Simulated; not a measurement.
**C2H6InO radical: single points with varied inputs**

How do the results and run time of C2H6InO radical respond when the settings are drawn wide?

Program: an electronic-structure code, Gaussian basis. Level of theory: the settings change from run to run. These are calculated values, not measurements.

**1. The geometry**

An earlier PBE0-D4 in a triple-zeta def2 set relaxation fixed the geometry. In takes a core potential in def2 sets; no spin-orbit term is included.

SMILES `C[CH2][In][OH]`, 10 atoms, charge 0, spin multiplicity 2.

Atoms are counted from 1 here; the program's logs count them from 0.

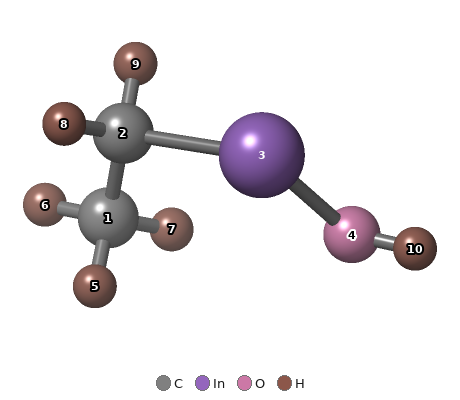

The structure; carbon grey, indium purple, oxygen pink, hydrogen brown; atoms are numbered from 1 in the order of the file.

**2. revPBE/def2-SVPD**

Options: restricted open-shell orbitals, atoms shaken by 0.08 Å, a point charge of 1.00 e beside it, D3(BJ) with three-body dispersion.

Contents of in.yaml:

```yaml
crystal:
  periodic: [false, false, false]
  atoms:
    - {symbol: C, position_ang: [-1.115019, 0.659642, -0.118542]}
    - {symbol: C, position_ang: [-0.321265, -0.544196, 0.946535]}
    - {symbol: In, position_ang: [1.650052, -1.079186, -0.036763]}
    - {symbol: O, position_ang: [2.010159, 0.341214, -1.278345]}
    - {symbol: H, position_ang: [-1.421902, 0.090008, -0.984904]}
    - {symbol: H, position_ang: [-1.951117, 0.801742, 0.511827]}
    - {symbol: H, position_ang: [-0.598850, 1.338515, -0.210520]}
    - {symbol: H, position_ang: [-0.957996, -1.478136, 1.185750]}
    - {symbol: H, position_ang: [-0.019551, -0.211736, 1.790586]}
    - {symbol: H, position_ang: [2.944782, 0.327384, -1.785989]}
basis:
  gaussian: {orbitals: def2-SVPD, point_charges: [{charge: 1.00, position_ang: [7.616, -0.070, 0.085]}]}
magnetization: {spin_polarized: false, initial_magnetization: 1}
hamiltonian: {xc: {name: revPBE}, dispersion: d3bjatm}
output: {forces: true}
```

Command:

```console
dft run in.yaml --threads 4 --pin off --events-out ev --progress --plain --max-ram 10444MiB
```

The log of the run, shortened:

```text
Functional definition: revPBE
  name "revPBE"
  cite "Zhang & Yang, Phys. Rev. Lett. 80, 890 (1998) doi:10.1103/PhysRevLett.80.890"
  cite "Perdew, Burke & Ernzerhof, Phys. Rev. Lett. 77, 3865 (1996) doi:10.1103/PhysRevLett.77.3865"
[...]
1260 factors; their error is unknown
[...]
mean field -9386.52314971 eV, -344.9483633378 hartree, gradient 1.9e-5 eV, S^2 0.750000; 0 other end points of the search recorded, 0 dependent functions left out
[...]
reference -9386.52322580 eV, -344.9483661343 hartree; 24, 23 occupied and 119, 120 virtual orbitals, 1260 factors
Total energy: -9386.97662107 eV, -344.9650281032 hartree
Atom 0 at    -1.115019     0.659642    -0.118542 Å, force    -7.770714   -16.267829     4.242801 eV/Å
Atom 1 at    -0.321265    -0.544196     0.946535 Å, force    -3.696368    -2.244458    -7.860687 eV/Å
Atom 2 at     1.650052    -1.079186    -0.036763 Å, force    -0.760753    -2.563000     2.195296 eV/Å
Atom 3 at     2.010159     0.341214    -1.278345 Å, force     3.772932     2.477217    -3.751853 eV/Å
Atom 4 at    -1.421902     0.090008    -0.984904 Å, force     0.005122     0.028902    -0.713382 eV/Å
Atom 5 at    -1.951117     0.801742     0.511827 Å, force    -1.546674     0.744517     0.689430 eV/Å
Atom 6 at    -0.598850     1.338515    -0.210520 Å, force    10.216615    13.374189    -2.129839 eV/Å
Atom 7 at    -0.957996    -1.478136     1.185750 Å, force     0.578721     1.163534    -0.758893 eV/Å
Atom 8 at    -0.019551    -0.211736     1.790586 Å, force     2.243685     3.213932     6.623429 eV/Å
Atom 9 at     2.944782     0.327384    -1.785989 Å, force    -3.009627     0.079215     1.457629 eV/Å
Dipole moment:    -0.351606    -0.151740     0.148398 e Å
```

Run time: 2.4 s. Hardware: 4 threads of Intel Xeon Platinum 8488C, shared host; peak memory 0.3 GiB.

Largest force 18.521 eV/Å, dipole 1.97 D.

**3. PBE0-DH/STO-3G**

This run has atoms shaken by 0.08 Å, relativity set to scalar, high accuracy.

Contents of in.yaml:

```yaml
crystal:
  periodic: [false, false, false]
  atoms:
    - {symbol: C, position_ang: [-1.232063, 0.397991, 0.017915]}
    - {symbol: C, position_ang: [-0.312877, -0.627481, 0.884286]}
    - {symbol: In, position_ang: [1.552206, -1.155382, -0.036349]}
    - {symbol: O, position_ang: [2.200266, 0.333611, -1.321492]}
    - {symbol: H, position_ang: [-1.465081, 0.053965, -0.902852]}
    - {symbol: H, position_ang: [-2.012920, 0.871808, 0.341763]}
    - {symbol: H, position_ang: [-0.261392, 1.311903, -0.116889]}
    - {symbol: H, position_ang: [-0.998043, -1.557032, 1.130613]}
    - {symbol: H, position_ang: [-0.100965, -0.074483, 1.736956]}
    - {symbol: H, position_ang: [2.967727, 0.158808, -1.627311]}
basis:
  gaussian: {orbitals: STO-3G}
magnetization: {spin_polarized: true, initial_magnetization: 1}
hamiltonian: {xc: {name: PBE0-DH}, pseudopotentials: {relativity: scalar}}
accuracy: high
output: {forces: true}
```

Launched as before.

The log of the run, shortened:

```text
Functional definition: PBE0-DH
  name "PBE0-DH"
  cite "Brémond & Adamo, J. Chem. Phys. 135, 024106 (2011) doi:10.1063/1.3604569"
  cite "Perdew, Burke & Ernzerhof, Phys. Rev. Lett. 77, 3865 (1996) doi:10.1103/PhysRevLett.77.3865"
[...]
953 factors; integrals over basis functions are off by at most 4.4e-9 eV
[...]
mean field -161458.54748810 eV, -5933.4921796534 hartree, gradient 8.2e-8 eV, S^2 0.757442; 0 other end points of the search recorded, 0 dependent functions left out
21 core orbitals not correlated: weight in the atoms' cores, before any rotation towards them, 1.000 or more for the frozen orbitals, at most 0.000 for the correlated occupied ones
reference -161458.54748945 eV, -5933.4921797031 hartree; 17, 16 occupied and 10, 11 virtual orbitals, 953 factors
second order -6.43797218 eV of doubles, -0.00000000 eV of singles
[...]
Relativity: scalar
Atom 0 at    -1.232063     0.397991     0.017915 Å, force    13.835864     1.136801     0.653352 eV/Å
Atom 1 at    -0.312877    -0.627481     0.884286 Å, force    -3.744070    -2.645137    -3.303988 eV/Å
Atom 2 at     1.552206    -1.155382    -0.036349 Å, force     0.057849     2.530713    -1.655006 eV/Å
Atom 3 at     2.200266     0.333611    -1.321492 Å, force   -14.675609     1.089524     7.310756 eV/Å
Atom 4 at    -1.465081     0.053965    -0.902852 Å, force    -0.629505    -1.692462    -4.184524 eV/Å
Atom 5 at    -2.012920     0.871808     0.341763 Å, force    -5.914767     3.136728     3.831483 eV/Å
Atom 6 at    -0.261392     1.311903    -0.116889 Å, force    -4.846504    -3.256331    -0.150441 eV/Å
Atom 7 at    -0.998043    -1.557032     1.130613 Å, force     1.942774     2.220538    -0.047978 eV/Å
Atom 8 at    -0.100965    -0.074483     1.736956 Å, force     0.459549     0.860884     2.777885 eV/Å
Atom 9 at     2.967727     0.158808    -1.627311 Å, force    13.514419    -3.381258    -5.231540 eV/Å
Dipole moment:     0.355042    -0.327895     0.021698 e Å
```

Run time: 6 s. Hardware: 4 threads of Intel Xeon Platinum 8488C, shared host; peak memory 0.33 GiB.

Largest force 16.432 eV/Å, dipole 2.32 D, ⟨S²⟩ 0.757.

**4. r2SCAN0/def2-TZVPP**

Contents of in.yaml:

```yaml
crystal:
  periodic: [false, false, false]
  atoms:
    - {symbol: C, position_ang: [-1.129268, 0.452562, -0.018925]}
    - {symbol: C, position_ang: [-0.417073, -0.549121, 0.865814]}
    - {symbol: In, position_ang: [1.519170, -1.160860, -0.089369]}
    - {symbol: O, position_ang: [2.131038, 0.401650, -1.212916]}
    - {symbol: H, position_ang: [-1.452156, 0.007665, -0.963119]}
    - {symbol: H, position_ang: [-2.027706, 0.838696, 0.478215]}
    - {symbol: H, position_ang: [-0.494422, 1.306049, -0.264613]}
    - {symbol: H, position_ang: [-0.990741, -1.456422, 1.054426]}
    - {symbol: H, position_ang: [-0.103619, -0.127026, 1.823854]}
    - {symbol: H, position_ang: [2.964786, 0.286807, -1.673367]}
basis:
  gaussian: {orbitals: def2-TZVPP}
magnetization: {spin_polarized: true, initial_magnetization: 1}
hamiltonian: {xc: {name: r2SCAN0}}
```

The command is unchanged.

The log of the run, shortened:

```text
Functional definition: r2SCAN0
  name "r2SCAN0"
  cite "Bursch, Neugebauer, Ehlert & Grimme, J. Chem. Phys. 156, 134105 (2022) doi:10.1063/5.0086040"
  cite "Furness, Kaplan, Ning, Perdew & Sun, J. Phys. Chem. Lett. 11, 8208 (2020) doi:10.1021/acs.jpclett.0c02405"
  cite "Furness, Kaplan, Ning, Perdew & Sun, J. Phys. Chem. Lett. 11, 9248 (2020) doi:10.1021/acs.jpclett.0c03077"
  parent r2scan
[...]
1346 factors; their error is unknown
[...]
mean field -9392.51981843 eV, -345.1687368488 hartree, gradient 5.4e-5 eV, S^2 0.764745; 0 other end points of the search recorded, 0 dependent functions left out
reference -9392.51983493 eV, -345.1687374550 hartree; 24, 23 occupied and 203, 204 virtual orbitals, 1346 factors
Total energy: -9392.51983493 eV, -345.1687374550 hartree
```

It took 5.5 s on 4 threads of Intel Xeon Platinum 8488C, shared host; peak memory 0.79 GiB.

⟨S²⟩ 0.765.

**5. wB97X/def2-TZVP**

Set apart from the defaults: restricted open-shell orbitals, density fitting with def2-universal-jkfit.

Changes to in.yaml since step 4:

```diff
@@ -14,4 +14,5 @@
 basis:
-  gaussian: {orbitals: def2-TZVPP}
-magnetization: {spin_polarized: true, initial_magnetization: 1}
-hamiltonian: {xc: {name: r2SCAN0}}
+  gaussian: {orbitals: def2-TZVP, fitting: {mean_field: def2-universal-jkfit}}
+magnetization: {spin_polarized: false, initial_magnetization: 1}
+hamiltonian: {xc: {name: wB97X}}
+output: {forces: true}
```

Launched as before.

The log of the run, shortened:

```text
Functional definition: wB97X
  name "wB97X"
  cite "Chai & Head-Gordon, J. Chem. Phys. 128, 084106 (2008) doi:10.1063/1.2834918"
  cite "Becke, J. Chem. Phys. 107, 8554 (1997) doi:10.1063/1.475007"
[...]
  # The coefficients of nought are those of the uniform gas.
[...]
      + exact_x_lr(omega)
[...]
      + integral(e_c_pw_opposite_spin*poly(b97_u_opposite, 1, cos1, cos2, cos3, cos4))
553 factors; integrals over basis functions are off by at most 8.8e-1 eV
553 factors; integrals over basis functions are off by at most 7.5e-6 eV
[...]
mean field -9394.03857566 eV, -345.2245501476 hartree, gradient 3.3e-5 eV, S^2 0.750000; 0 other end points of the search recorded, 0 dependent functions left out
[...]
reference -9394.03854122 eV, -345.2245488817 hartree; 24, 23 occupied and 155, 156 virtual orbitals, 553 factors
Total energy: -9394.03854122 eV, -345.2245488817 hartree
Atom 0 at    -1.129268     0.452562    -0.018925 Å, force    -0.131419     0.123092    -0.063890 eV/Å
Atom 1 at    -0.417073    -0.549121     0.865814 Å, force     0.212502    -0.161087     0.041366 eV/Å
Atom 2 at     1.519170    -1.160860    -0.089369 Å, force    -0.100559     0.032906     0.045654 eV/Å
Atom 3 at     2.131038     0.401650    -1.212916 Å, force     0.059526    -0.055835    -0.011616 eV/Å
Atom 4 at    -1.452156     0.007665    -0.963119 Å, force     0.013654     0.004798     0.023209 eV/Å
Atom 5 at    -2.027706     0.838696     0.478215 Å, force     0.045267    -0.018554    -0.024893 eV/Å
Atom 6 at    -0.494422     1.306049    -0.264613 Å, force    -0.000178    -0.021650     0.004812 eV/Å
Atom 7 at    -0.990741    -1.456422     1.054426 Å, force    -0.008455     0.049138     0.006620 eV/Å
Atom 8 at    -0.103619    -0.127026     1.823854 Å, force    -0.044974    -0.005070    -0.023622 eV/Å
Atom 9 at     2.964786     0.286807    -1.673367 Å, force    -0.045365     0.052263     0.002360 eV/Å
Dipole moment:    -0.030984    -0.324180     0.171981 e Å
```

It took 6.5 s on 4 threads of Intel Xeon Platinum 8488C, shared host; peak memory 0.6 GiB.

Largest force 0.270 eV/Å, dipole 1.77 D.

**6. RPBE/def2-TZVPP**

Set apart from the defaults: multiplicity 4, restricted open-shell orbitals, D3(BJ) with three-body dispersion.

Changes to in.yaml since step 5:

```diff
@@ -14,5 +14,4 @@
 basis:
-  gaussian: {orbitals: def2-TZVP, fitting: {mean_field: def2-universal-jkfit}}
-magnetization: {spin_polarized: false, initial_magnetization: 1}
-hamiltonian: {xc: {name: wB97X}}
-output: {forces: true}
+  gaussian: {orbitals: def2-TZVPP}
+magnetization: {spin_polarized: false, initial_magnetization: 3}
+hamiltonian: {xc: {name: RPBE}, dispersion: d3bjatm}
```

The command is unchanged.

The log of the run, shortened:

```text
Functional definition: RPBE
  name "RPBE"
  cite "Hammer, Hansen & Nørskov, Phys. Rev. B 59, 7413 (1999) doi:10.1103/PhysRevB.59.7413"
  cite "Perdew, Burke & Ernzerhof, Phys. Rev. Lett. 77, 3865 (1996) doi:10.1103/PhysRevLett.77.3865"
[...]
1253 factors; their error is unknown
[...]
mean field -9392.01944171 eV, -345.1503483435 hartree, gradient 1.3e-5 eV, S^2 3.750000; 8 other end points of the search recorded, 0 dependent functions left out
reference -9392.01950736 eV, -345.1503507561 hartree; 25, 22 occupied and 202, 205 virtual orbitals, 1253 factors
Total energy: -9393.12634816 eV, -345.1910264053 hartree
```

Wall time 11 s (4 threads of Intel Xeon Platinum 8488C, shared host); peak memory 0.48 GiB.

**7. revPBE/def2-mTZVPP**

Set apart from the defaults: charge +1, multiplicity 1, unrestricted orbitals, coordinates scaled by 1.12, density fitting with def2-universal-jkfit, relativity set to scalar.

Contents of in.yaml:

```yaml
crystal:
  periodic: [false, false, false]
  atoms:
    - {symbol: C, position_ang: [-1.264780, 0.506870, -0.021197]}
    - {symbol: C, position_ang: [-0.467122, -0.615015, 0.969712]}
    - {symbol: In, position_ang: [1.701471, -1.300164, -0.100093]}
    - {symbol: O, position_ang: [2.386762, 0.449848, -1.358466]}
    - {symbol: H, position_ang: [-1.626414, 0.008585, -1.078693]}
    - {symbol: H, position_ang: [-2.271030, 0.939339, 0.535601]}
    - {symbol: H, position_ang: [-0.553752, 1.462775, -0.296366]}
    - {symbol: H, position_ang: [-1.109630, -1.631192, 1.180957]}
    - {symbol: H, position_ang: [-0.116053, -0.142269, 2.042717]}
    - {symbol: H, position_ang: [3.320560, 0.321224, -1.874171]}
basis:
  gaussian: {orbitals: def2-mTZVPP, fitting: {mean_field: def2-universal-jkfit}}
total_charge: 1
magnetization: {spin_polarized: true, initial_magnetization: 0}
hamiltonian: {xc: {name: revPBE}, pseudopotentials: {relativity: scalar}}
```

The command is unchanged.

The log of the run:

```text
Functional definition: revPBE
  name "revPBE"
  cite "Zhang & Yang, Phys. Rev. Lett. 80, 890 (1998) doi:10.1103/PhysRevLett.80.890"
  cite "Perdew, Burke & Ernzerhof, Phys. Rev. Lett. 77, 3865 (1996) doi:10.1103/PhysRevLett.77.3865"
  parameter kappa = 1.245
  parameter beta = 0.06672455060314922
  exchange = pbe_x(kappa = kappa, mu = beta*pi^2/3)
  correlation = pbe_c(beta = beta)
553 factors; integrals over basis functions are off by at most 8.8e-1 eV
mean field evaluation 1: about -9346.9284 eV, gradient 9.2e1 eV
mean field evaluation 2: about -9056.4164 eV, gradient 1.9e2 eV
mean field evaluation 4: about -9311.0360 eV, gradient 1.1e2 eV
mean field evaluation 8: about -9387.2920 eV, gradient 1.7e0 eV
mean field evaluation 16: about -9387.3100 eV, gradient 2.3e-3 eV
mean field evaluation 32: about -9387.2356 eV, gradient 1.5e0 eV
mean field -9387.31000329 eV, -344.9772796737 hartree, gradient 9.5e-6 eV, S^2 0.000000; 6 other end points of the search recorded, 0 dependent functions left out
reference -9387.31006527 eV, -344.9772819512 hartree; 23, 23 occupied and 105, 105 virtual orbitals, 553 factors
Total energy: -9387.31006527 eV, -344.9772819512 hartree
Relativity: scalar
```

Run time: 2.3 s. Hardware: 4 threads of Intel Xeon Platinum 8488C, shared host.

⟨S²⟩ 0.000.

**8. wB97X/def2-TZVPP**

Options: finite nuclei, high accuracy, the search for lower states set to light.

Contents of in.yaml:

```yaml
crystal:
  periodic: [false, false, false]
  atoms:
    - {symbol: C, position_ang: [-1.129268, 0.452562, -0.018925]}
    - {symbol: C, position_ang: [-0.417073, -0.549121, 0.865814]}
    - {symbol: In, position_ang: [1.519170, -1.160860, -0.089369]}
    - {symbol: O, position_ang: [2.131038, 0.401650, -1.212916]}
    - {symbol: H, position_ang: [-1.452156, 0.007665, -0.963119]}
    - {symbol: H, position_ang: [-2.027706, 0.838696, 0.478215]}
    - {symbol: H, position_ang: [-0.494422, 1.306049, -0.264613]}
    - {symbol: H, position_ang: [-0.990741, -1.456422, 1.054426]}
    - {symbol: H, position_ang: [-0.103619, -0.127026, 1.823854]}
    - {symbol: H, position_ang: [2.964786, 0.286807, -1.673367]}
basis:
  gaussian: {orbitals: def2-TZVPP, nuclear_model: gaussian}
magnetization: {spin_polarized: true, initial_magnetization: 1}
hamiltonian: {xc: {name: wB97X}}
accuracy: high
scf: {lower_state_search: light}
```

Launched as before.

The log of the run, shortened:

```text
Functional definition: wB97X
  name "wB97X"
  cite "Chai & Head-Gordon, J. Chem. Phys. 128, 084106 (2008) doi:10.1063/1.2834918"
  cite "Becke, J. Chem. Phys. 107, 8554 (1997) doi:10.1063/1.475007"
[...]
  # The coefficients of nought are those of the uniform gas.
[...]
      + exact_x_lr(omega)
[...]
      + integral(e_c_pw_opposite_spin*poly(b97_u_opposite, 1, cos1, cos2, cos3, cos4))
4211 factors; integrals over basis functions are off by at most 4.7e-8 eV
540 factors; integrals over basis functions are off by at most 2.3e-9 eV
[...]
mean field -9394.20075613 eV, -345.2305101700 hartree, gradient 6.7e-8 eV, S^2 0.762151; 0 other end points of the search recorded, 0 dependent functions left out
reference -9394.20075223 eV, -345.2305100264 hartree; 24, 23 occupied and 203, 204 virtual orbitals, 4211 factors
Total energy: -9394.20075223 eV, -345.2305100264 hartree
```

It took 34 s on 4 threads of Intel Xeon Platinum 8488C, shared host; peak memory 2.5 GiB.

⟨S²⟩ 0.762.

**9. SVWN5/def2-TZVP**

This run has charge -1, multiplicity 1, atoms shaken by 0.08 Å, the search for lower states set to full.

Contents of in.yaml:

```yaml
crystal:
  periodic: [false, false, false]
  atoms:
    - {symbol: C, position_ang: [-1.090760, 0.469000, 0.112925]}
    - {symbol: C, position_ang: [-0.530684, -0.562922, 0.761700]}
    - {symbol: In, position_ang: [1.599070, -1.133994, -0.129850]}
    - {symbol: O, position_ang: [2.163357, 0.265714, -1.087146]}
    - {symbol: H, position_ang: [-1.505973, -0.135877, -0.907936]}
    - {symbol: H, position_ang: [-1.975433, 0.879258, 0.485461]}
    - {symbol: H, position_ang: [-0.448574, 1.334053, -0.380543]}
    - {symbol: H, position_ang: [-0.891776, -1.371922, 1.073395]}
    - {symbol: H, position_ang: [0.010875, 0.058001, 1.978730]}
    - {symbol: H, position_ang: [2.889874, 0.408154, -1.646949]}
basis:
  gaussian: {orbitals: def2-TZVP}
total_charge: -1
hamiltonian: {xc: {name: SVWN5}}
scf: {lower_state_search: full}
output: {forces: true}
```

Same command.

The log of the run, shortened:

```text
Functional definition: SVWN5
  name "SVWN5"
  cite "Dirac, Proc. Camb. Phil. Soc. 26, 376 (1930) doi:10.1017/S0305004100016108"
  cite "Slater, Phys. Rev. 81, 385 (1951) doi:10.1103/PhysRev.81.385"
  cite "Vosko, Wilk & Nusair, Can. J. Phys. 58, 1200 (1980) doi:10.1139/p80-159"
[...]
1163 factors; their error is unknown
[...]
mean field -9348.30118337 eV, -343.5437319828 hartree, gradient 3.1e-5 eV, S^2 0.000000; 0 other end points of the search recorded, 0 dependent functions left out
[...]
reference -9348.30123906 eV, -343.5437340293 hartree; 24, 24 occupied and 155, 155 virtual orbitals, 1163 factors
Total energy: -9348.30123906 eV, -343.5437340293 hartree
Atom 0 at    -1.090760     0.469000     0.112925 Å, force    -1.669388     1.737045    -6.964569 eV/Å
Atom 1 at    -0.530684    -0.562922     0.761700 Å, force     9.015416     5.533324     3.279861 eV/Å
Atom 2 at     1.599070    -1.133994    -0.129850 Å, force    -1.999234    -6.273448     3.996563 eV/Å
Atom 3 at     2.163357     0.265714    -1.087146 Å, force    -0.183545     5.782699    -2.380613 eV/Å
Atom 4 at    -1.505973    -0.135877    -0.907936 Å, force     0.456613     1.662036     1.462804 eV/Å
Atom 5 at    -1.975433     0.879258     0.485461 Å, force    -2.060092     1.386797     0.916192 eV/Å
Atom 6 at    -0.448574     1.334053    -0.380543 Å, force    -0.591950    -1.396436     0.957837 eV/Å
Atom 7 at    -0.891776    -1.371922     1.073395 Å, force    -3.672083    -6.746408     2.461773 eV/Å
Atom 8 at     0.010875     0.058001     1.978730 Å, force    -1.108297    -1.818158    -2.482912 eV/Å
Atom 9 at     2.889874     0.408154    -1.646949 Å, force     1.812560     0.132549    -1.246937 eV/Å
Dipole moment:    -0.039815     0.214515    -0.275664 e Å
```

Run time: 1.2 s. Hardware: 4 threads of Intel Xeon Platinum 8488C, shared host; peak memory 0.27 GiB.

Largest force 11.075 eV/Å.

**10. All runs side by side**

| level | charge | multiplicity | geometry | functions | energy (eV) | time |
| --- | --- | --- | --- | --- | --- | --- |
| revPBE/def2-SVPD | 0 | 2 | shaken, point charge | 143 | -9386.977 | 2.4 s |
| PBE0-DH/STO-3G | 0 | 2 | shaken | 48 | -161459.352 | 6 s |
| r2SCAN0/def2-TZVPP | 0 | 2 | relaxed | 227 | -9392.520 | 5.5 s |
| wB97X/def2-TZVP | 0 | 2 | relaxed | 179 | -9394.039 | 6.5 s |
| RPBE/def2-TZVPP | 0 | 4 | relaxed | 227 | -9393.126 | 11 s |
| revPBE/def2-mTZVPP | 1 | 1 | scaled | 128 | -9387.310 | 2.3 s |
| wB97X/def2-TZVPP | 0 | 2 | relaxed | 227 | -9394.201 | 34 s |
| SVWN5/def2-TZVP | -1 | 1 | shaken | 179 | -9348.301 | 1.2 s |

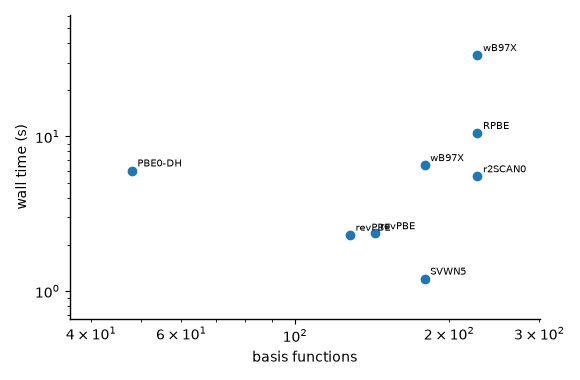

Wall time against the number of basis functions (shared host).

**11. Outcome**

| quantity | value |
| --- | --- |
| runs | 8 |
| quickest | SVWN5/def2-TZVP, 1.2 s |
| slowest | wB97X/def2-TZVPP, 34 s |
| spread of total energies, same state and geometry | 1.7 eV |

Run time spans a factor of 28, from SVWN5/def2-TZVP to wB97X/def2-TZVPP. The jobs differ in tasks and options as well as level. The totals spread over 2 eV; they can't be compared across methods or bases. At the PBE0-D4/def2-TZVP geometry and in the same state, the sound runs without point charges leave forces up to 0.27 eV/Å (wB97X/def2-TZVP), against 16.4 eV/Å where the atoms were moved.
